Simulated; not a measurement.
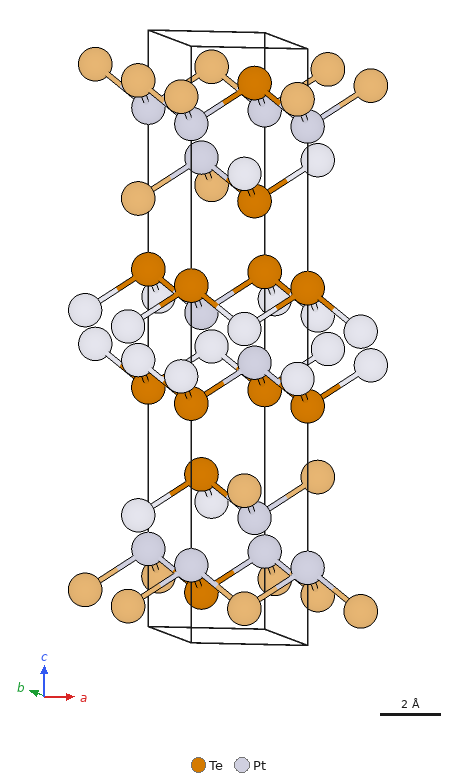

Fig. 1: The structure (ball-and-stick view of the cell 3 times as large as that of the calculation, set on its symmetry axes, seen slightly off an axis; neighbours outside the cell are drawn fainter).

# PtTe: single-point calculation

- system: PtTe (R-3m, 4 atoms in the cell)
- method: DFT LDA, scalar-relativistic, plane waves, PAW, PAW set soft_1, no spin polarisation

The structure derives from an entry of the Crystallography Open Database. Figures and captions count atoms from 1; the log counts them from 0 in places.

### Input
```yaml
crystal:
  lattice:
    - [1.9674785033, 1.1359242435, 6.7259666667]
    - [-1.9674785033, 1.1359242435, 6.7259666667]
    - [0.0, -2.271848487, 6.7259666667]
  atoms:
    - { symbol: Te, position: [0.5989427129, 0.5989427129, 0.5989427129] }
    - { symbol: Te, position: [0.4010572871, 0.4010572871, 0.4010572871] }
    - { symbol: Pt, position: [0.8699224754, 0.8699224754, 0.8699224754] }
    - { symbol: Pt, position: [0.1300775246, 0.1300775246, 0.1300775246] }
basis:
  ecutwfc: 420
kpoints:
  mp_grid: { grid: [12, 12, 12] }
hamiltonian:
  xc: lda
  pseudopotentials: { kind: paw, paw: { folder: soft_1 } }
scf:
  occupations: { method: gaussian, width: 0.15 }
output:
  forces: true
  stress: true
  eigenvalues: true
  write_density: true
  write_potential: true
  elf: true
  volumetric_format: npy
```

Machine: 2 threads of Arm Neoverse N1, 98 GiB of memory available, shared host.

Run as:
```bash
dft run input.yaml --threads 2 --pin off --max-ram 4096MiB --backend cpu --events-out ev --progress --plain --runs-dir out
```

### Output
```
Warning: [file] the record states the generating functional pbe (its physics header spells it `PBE`), which answers neither for hamiltonian.xc's functional nor for the lda family's — results may be inconsistent (PPs are generated against a specific XC)
Warning: [file] the record states the generating functional pbe (its physics header spells it `PBE`), which answers neither for hamiltonian.xc's functional nor for the lda family's — results may be inconsistent (PPs are generated against a specific XC)
basis.fft_grid_basis auto: the FFT boxes are laid along the combinations [[1, -1, 0], [0, 1, 0], [0, -1, 1]] of the cell's own vectors, 3.935, 7.099 and 3.935 Å long. The dense box has 27×48×27 points. Along the cell's own vectors, as sized, it would have 48×48×48, 3.16 times as many. Of the 12 symmetry operations that the crystal satisfies within crystal.symmetry.tolerance (time reversal apart; of a slab, those that keep its plane) the dense box along the cell's own vectors carries 12, and the one as laid loses 8 of those. basis.fft_grid_basis: typed keeps the cell's own vectors: state it where this run's energies or levels are differenced outside the engine with another run's, or held beside a run that keeps those vectors. Those combinations have planes normal to reciprocal vector 3, as the cell's own vectors have. Each planar average written beside output.write_density, output.write_potential has a row for each plane of the box: 27. The volumetric files lie along those combinations, not along the cell's own vectors: a cube or XSF file states them, and fields.json those of NumPy files.
Engine: dft, aarch64-unknown-linux-gnu
Pseudopotentials: kind: paw
Pseudopotential: Te, paw, valence charge 16, recommended cutoff 420 eV (normal), [file]
Pseudopotential: Pt, paw, valence charge 18, recommended cutoff 420 eV (normal), [file]
Functional definition: SPW92
  exchange = slater_x
  correlation = pw_c
Crystal: 4 atoms, lattice volume = 90.191 Å³
Basis set: ecut = 420 eV, 1775 PW (Γ), FFT grids on a1−a2, a2, −a2+a3
Bands: 41, of which v1, the nominal top of the filled ones, is band 34 counted from 1 (33 counted from 0)
Symmetry: 12 space group operations
Space group: R-3m (ITA 166), of the structure as read, at distance tolerance 4.5e-5 Å
k-points: 189 of 1728
Non-local potential: Te, projectors of the file, l = 0: 2, l = 1: 2, l = 2: 2, l = 3: 1
Non-local potential: Pt, projectors of the file, l = 0: 3, l = 1: 2, l = 2: 2, l = 3: 1
PAW form: soft (Blöchl's): semilocal exchange-correlation on the pseudo side does not see the compensation charge
PAW frozen core: Te, regenerated for the run's functional, and the local potential with it (the file was generated under x = pbe(κ = 0.804, μ = 0.2195149727645171), c = pbe(β = 0.06672455060314922))
PAW frozen core: Pt, regenerated for the run's functional, and the local potential with it (the file was generated under x = pbe(κ = 0.804, μ = 0.2195149727645171), c = pbe(β = 0.06672455060314922))
PAW one-centre angular grid: Te, 590 points (default); XC on 64 Gauss nodes
PAW one-centre angular grid: Pt, 590 points (default); XC on 64 Gauss nodes
Initial density: superposition of atomic densities (chi_scale 0.1, normalization cell, long waves kept (reshape's long-wave potential 0.07 eV rms))
Initial wavefunctions: pseudopotential atomic-orbital guess
Functional: x = slater, c = lda
SCF iter   1: F=—  HF=-38149.984616 eV  |F-HF|=—  |Δ(HF+E_count)|=         —  Δρ=7.95e-2  dr2=7.76e0  ethr=3.10e-3  ⟨swp⟩=8.1  Hψ=33256  notcnv=0  defer=1
preconditioner: auto → Kerker (q_TF=auto, 2.603 Å⁻¹)  [metal: Δε(μ)=0.006 eV  Ē_g=8.529 eV  σ=0.150 eV  W_gap=0.02  n_scr=28 (ndim 8)  ℏωp=22.1 eV  f_vac=0.009  D(μ)=2.24/eV (n_scr^D=16)]
SCF iter   2: F=—  HF=-38148.792522 eV  |F-HF|=—  |Δ(HF+E_count)|=    1.19e0  Δρ=3.76e-2  dr2=1.82e0  ethr=3.10e-3  ⟨swp⟩=2.0  Hψ=12208  notcnv=0  defer=358
SCF iter   3: F=—  HF=-38148.472742 eV  |F-HF|=—  |Δ(HF+E_count)|=   3.20e-1  Δρ=5.17e-3  dr2=2.95e-2  ethr=2.68e-3  ⟨swp⟩=2.0  Hψ=10565  notcnv=0  defer=359
SCF iter   4: F=—  HF=-38148.470396 eV  |F-HF|=—  |Δ(HF+E_count)|=   2.35e-3  Δρ=6.17e-4  dr2=6.37e-4  ethr=4.34e-5  ⟨swp⟩=2.8  Hψ=15450  notcnv=0  defer=356
SCF iter   5: F=—  HF=-38148.470360 eV  |F-HF|=—  |Δ(HF+E_count)|=   3.63e-5  Δρ=1.88e-4  dr2=9.98e-5  ethr=9.37e-7  ⟨swp⟩=2.7  Hψ=12365  notcnv=0  defer=356
SCF iter   6: F=—  HF=-38148.470344 eV  |F-HF|=—  |Δ(HF+E_count)|=   1.54e-5  Δρ=7.33e-5  dr2=1.87e-5  ethr=1.47e-7  ⟨swp⟩=2.8  Hψ=12376  notcnv=0  defer=356
SCF iter   7: F=—  HF=-38148.470341 eV  |F-HF|=—  |Δ(HF+E_count)|=   3.15e-6  Δρ=3.35e-5  dr2=2.43e-6  ethr=2.75e-8  ⟨swp⟩=2.5  Hψ=11103  notcnv=0  defer=356
SCF iter   8: F=—  HF=-38148.470341 eV  |F-HF|=—  |Δ(HF+E_count)|=   3.32e-7  Δρ=9.86e-6  dr2=1.45e-7  ethr=3.57e-9  ⟨swp⟩=2.0  Hψ=9792  notcnv=0  defer=356
SCF iter   9: F=-38148.470341 eV  HF=-38148.470341 eV  |F-HF|=3.36e-9  |Δ(HF+E_count)|=   2.30e-9  Δρ=2.93e-6  dr2=1.03e-8  ethr=1.47e-10  ⟨swp⟩=15.7  Hψ=55649  notcnv=0
SCF 1 converged in 9 iterations: F = -38148.470341 eV  dr2 = 1.03e-8
  greatest PAW one-centre occupation: 1.000 electrons in one spin orbital (limit 2), on the Pt atom at site 3 (counted from 0), in its partial waves of l = 0
SCF converged after 9 iterations
Free energy (F): -38148.470341 eV
Harris-Foulkes:  -38148.470341 eV  (|F-HF|=3.36e-9)
Internal energy: -38148.449102 eV  (E = F + TS)
E sigma→0 (E₀):  -38148.459721 eV
Entropy (-TS):   -0.021239 eV (-5.310 meV/atom)
Fermi energy:    14.303764 eV
--- Per-component energies (eV) ---
  E_band       = -940.574223
  E_kinetic    = 1545.065749
  E_local      = -7646.687021  (includes V_loc(G=0)·N_el)
  E_nonlocal   = 563.810572
  E_hartree    = 3395.883752
  E_xc         = -708.219872
  E_vxc        = -750.183696  (∫ρ·V_xc dr)
  E_paw        = -27451.168433  (= ΣΔE_a)
  E_vpaw       = -1444.356816  (= ΣTr[D̂ρ^β])
  E_aug_tail   = 0.002367  (compensation charges beyond the density's cutoff)
  E_ewald      = -7849.421315
  E_core_change = 2.285101  (= ΣΔE_core)
  E_smearing   = -0.021239  (= −TS)
  E_closure    = -0.000000  (closes the sum)
  Σ components = -38148.470341   (vs F -38148.470341, Δ=0.00e0)
--- Forces (eV/Å), atoms counted from 1 ---
  atom   1  Te     0.00000000    -0.00000000    -0.26007418
  atom   2  Te     0.00000000     0.00000000     0.26007418
  atom   3  Pt     0.00000000     0.00000000    -0.02242966
  atom   4  Pt     0.00000000    -0.00000000     0.02242966
  max |Σ_I F_I| component: 5.20e-17 eV/Å
--- Stress (GPa, compression-positive) ---
       -2.492225       0.000000      -0.000000
        0.000000      -2.492225       0.000000
       -0.000000       0.000000      -3.069495
  P = ⅓ Tr σ = -2.6846 GPa (-26.846 kbar)
--- Band table (eV; the first three rows and the last of 189) ---
  k-point 0: bands = ["-84.2753", "-84.2523", "-38.4406", "-38.4406", "-38.3038", "-38.3038", "-38.2815", "-38.1724", "-22.9000", "-22.9000", "-22.8956", "-22.8956", "-22.8725", "-22.8725", "-22.8699", "-22.8699", "-22.8628", "-22.8616", "0.9206", "2.4408", "7.4360", "8.8251", "8.8251", "9.5787", "9.5787", "9.8789", "11.3080", "11.3080", "12.4006", "12.4006", "12.5988", "15.0023", "15.0023", "15.0780", "15.4103", "17.1678", "17.1678", "18.9781", "20.4922", "20.8838", "20.8838"]
  k-point 1: bands = ["-84.2749", "-84.2527", "-38.4417", "-38.4408", "-38.3169", "-38.3028", "-38.2686", "-38.1725", "-22.8999", "-22.8997", "-22.8957", "-22.8953", "-22.8726", "-22.8725", "-22.8700", "-22.8696", "-22.8627", "-22.8613", "0.9938", "2.4670", "7.5169", "8.8402", "8.8698", "9.4724", "9.6706", "9.9127", "11.0699", "11.1910", "12.3924", "12.4207", "12.6538", "14.1298", "14.9618", "15.4022", "15.9785", "16.5915", "16.9824", "19.3251", "20.3593", "20.7005", "21.0635"]
  k-point 2: bands = ["-84.2739", "-84.2537", "-38.4448", "-38.4412", "-38.3363", "-38.3001", "-38.2497", "-38.1728", "-22.8999", "-22.8991", "-22.8960", "-22.8946", "-22.8731", "-22.8726", "-22.8702", "-22.8691", "-22.8622", "-22.8607", "1.2034", "2.5445", "7.7223", "8.8895", "8.8944", "9.2750", "9.9304", "9.9546", "10.7688", "10.9252", "12.3278", "12.3967", "12.6476", "13.2709", "14.8662", "15.0148", "15.6860", "16.5243", "16.9301", "19.5376", "20.0538", "20.6748", "21.5060"]
  k-point 188: bands = ["-84.2753", "-84.2523", "-38.4406", "-38.4406", "-38.3038", "-38.3038", "-38.2815", "-38.1724", "-22.9000", "-22.9000", "-22.8956", "-22.8956", "-22.8728", "-22.8728", "-22.8695", "-22.8695", "-22.8636", "-22.8608", "1.4478", "1.6420", "8.7906", "8.8511", "8.8511", "9.3726", "9.5203", "9.5203", "11.3148", "11.3148", "12.4191", "12.4191", "12.5565", "12.6451", "15.5852", "15.5852", "16.2600", "16.2600", "17.8340", "18.9160", "19.1769", "21.2913", "21.2913"]
```

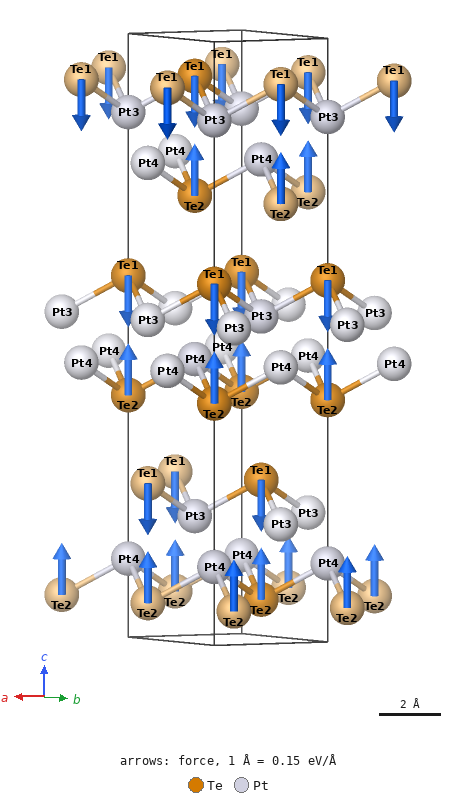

Fig. 2: Forces on the atoms as blue arrows (ball-and-stick view of the cell 3 times as large as that of the calculation, set on its symmetry axes, seen at an oblique angle; neighbours outside the cell are drawn fainter; atoms are numbered from 1 in the order of the input). The largest act on Te1, Te2 (0.26 eV/Å). The geometry is not a stationary point of this energy.

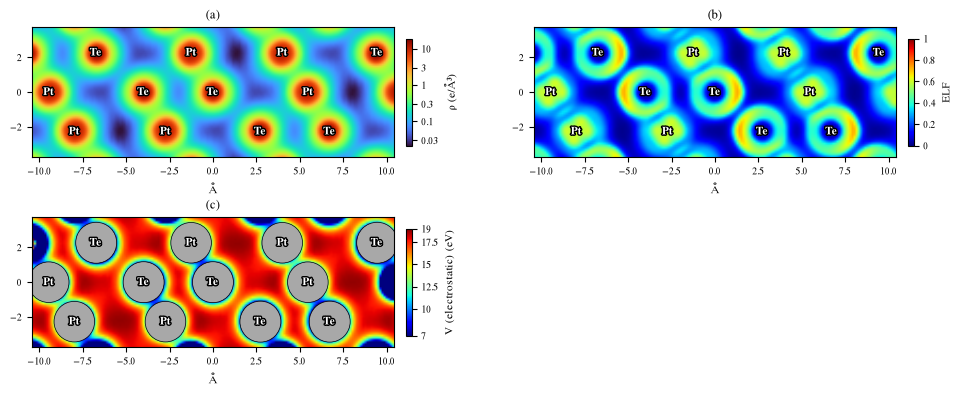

Fig. 3: (a) valence pseudo-density; (b) ELF; (c) electrostatic potential (local pseudopotential plus Hartree) felt by an electron on the (110) plane of the conventional cell. Grey discs, where drawn, cover atomic cores. The section cuts through Te and Pt sites. Te–Pt (2.60 Å): ρ is about 0.55 e/Å³ halfway; the ELF is about 0.45 at the midpoint. Away from the nuclei the density in this plane falls to 0.02 e/Å³ at its lowest. The strong features right at Pt lie inside the PAW spheres (semicore, d or f shells) and say nothing about bonding. Outside the cores the potential energy rises away from the atoms and is highest about 2.5 Å from the nearest atoms; outside the discs it spans about 11 eV, and its zero is arbitrary. Core electrons are frozen (PAW), so the fields are smoothed inside the atomic spheres.

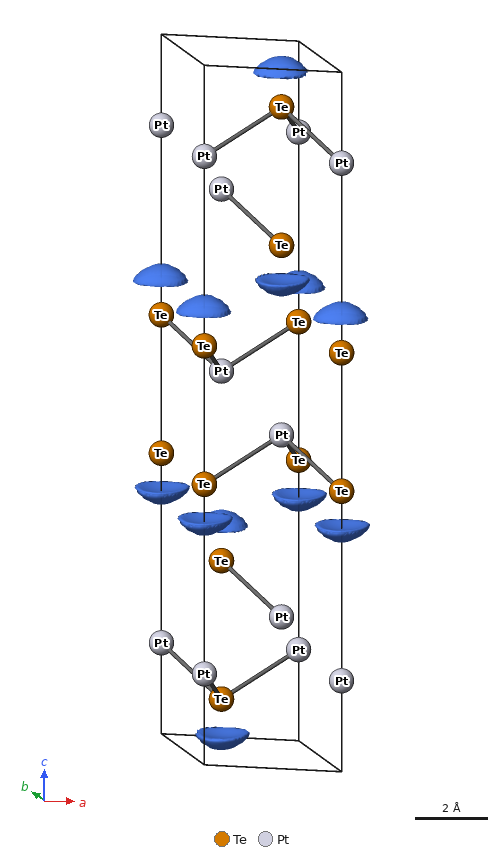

Fig. 4: Isosurface of the electron localisation function at 0.65 (blue), seen slightly off an axis. Core shells and regions of very low density are left out. Sticks mark near contacts. The outline is the cell set on symmetry axes. Profiles from the grid: Te–Pt (2.60 Å): the ELF is about 0.45 at the midpoint.

### Results in brief

```json
{"quantity": "outcome", "value": "converged"}
{"quantity": "space group (tolerance 0.01 Å)", "value": "R-3m (166)"}
{"quantity": "electrons treated", "value": "68"}
{"quantity": "free energy", "value": "−38148.4703 eV"}
{"quantity": "Fermi energy", "value": "14.304 eV"}
{"quantity": "gap on the k-point mesh", "value": "none (metallic)"}
{"quantity": "pressure", "value": "−2.68 GPa"}
{"quantity": "largest force (length of the vector)", "value": "0.260 eV/Å"}
{"quantity": "wall time", "value": "47 s (CPU time 94 s)"}
{"quantity": "peak memory", "value": "0.67 GiB"}
```

### Remarks

Warnings of the run: the PAW datasets were made with another functional. Spin–orbit coupling is left out, which matters for Pt.
